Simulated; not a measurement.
# ZrS: what the fields show

The calculation's input:

```
crystal:
  lattice:
    - [0.0, 2.625, 2.625]
    - [2.625, 0.0, 2.625]
    - [2.625, 2.625, 0.0]
  atoms:
    - { symbol: Zr, position: [0.0, 0.0, 0.0] }
    - { symbol: S, position: [0.5, 0.5, 0.5] }
kpoints:
  mp_grid: { grid: [9, 9, 9] }
scf:
  occupations: { method: fermi_dirac, width: 0.05 }
hamiltonian:
  xc: pbe
  pseudopotentials: { kind: all_electron, datasets: crystal }
output:
  forces: true
  stress: true
  eigenvalues: true
  efg: {}
  elf: true
  volumetric_format: npy
```

Launched as:

```sh
dft run input.yaml --threads 1 --pin off --max-ram 3072MiB --backend cpu --events-out ev --progress --plain --runs-dir out
```

Below, planes, directions and counts refer to the conventional cell (a = 5.25 Å, b = 5.25 Å, c = 5.25 Å, α = 90.00°, β = 90.00°, γ = 90.00°).

Space group Fm-3m.

Method: Kohn-Sham DFT of a periodic cell, PBE, all-electron PAW datasets made for the crystal.

In a PAW calculation such maps are meaningful between the atoms, not at the nuclei.

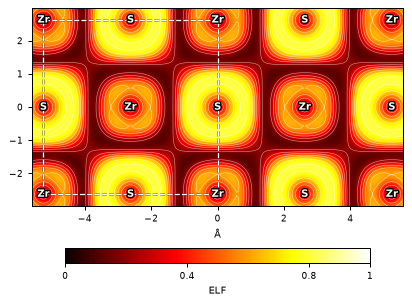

Figure 1. ELF on the (001) plane of the conventional cell.

Q: Describe what can be read from this map.

A: Atoms in the plane: Zr and S.
Zr–S (2.62 Å): the ELF peaks at about 0.80 in the valence shell of S, 0.8 Å from its nucleus, and is about 0.25 at the midpoint; no localised pair shows between them.
The features right at Zr lie inside the PAW spheres, where the map follows smoothed inner orbitals and isn't to be read closely.

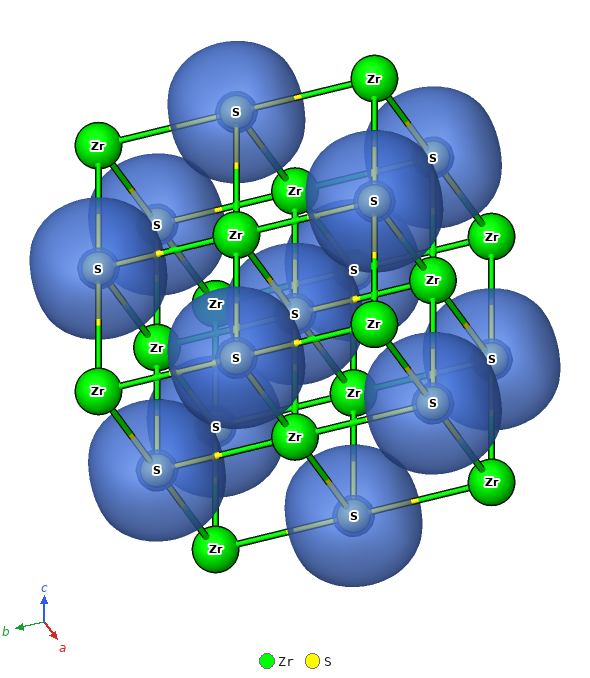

Figure 2. Isosurface of the ELF at 0.6 (blue), seen at an oblique angle. Core shells are left out. Sticks mark near contacts.

Q: Describe the localisation domains.

A: The surface consists of four regions wrapped around S (the valence shell of each), counted in one cell of 8 atoms. Regions shared between cells count once.

Q: Does the calculation make it a metal, or give it a gap?

A: It is gapless in this calculation (a metal or semimetal).

Time and hardware: the run behind this (2 atoms in its input) took 5.3 s on one thread of Arm Neoverse V1, with a peak memory of 0.4 GiB. The host was shared, and the program was a development build.
